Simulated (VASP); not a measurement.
# How the atoms of CdSe vibrate

Cadmoselite (CdSe, space group P6₃mc, No. 186), with a = 4.260 Å and c = 6.959 Å. Drawn are two of the zone-centre modes. The arrows give direction and relative size of each atom's displacement. Modes computed with LDA in VASP (10 × 10 × 6 k-points), at the computed lattice constants.

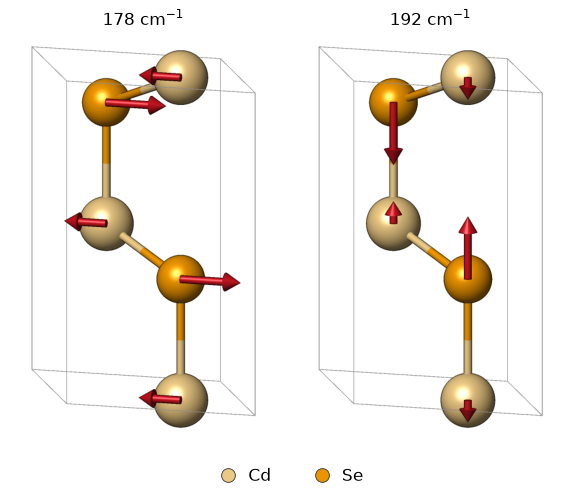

The mode at 178 cm⁻¹ is twofold, so the motion can also point elsewhere; in it Se has 59 % of the kinetic energy. The mode at 192 cm⁻¹: Se has 85 % of the kinetic energy. It absorbs no infrared light. The electric field that a polar vibration sets up near the zone centre splits off a longitudinal mode at a higher frequency, which isn't drawn here.

The run (VASP, DFPT phonons and dielectric response, LDA, CdSe, 4 atoms, k-mesh 10×10×6, cutoff 500 eV) took 4.2 min on 8 MPI ranks of Intel Xeon 6975P-C (Granite Rapids), shared host.
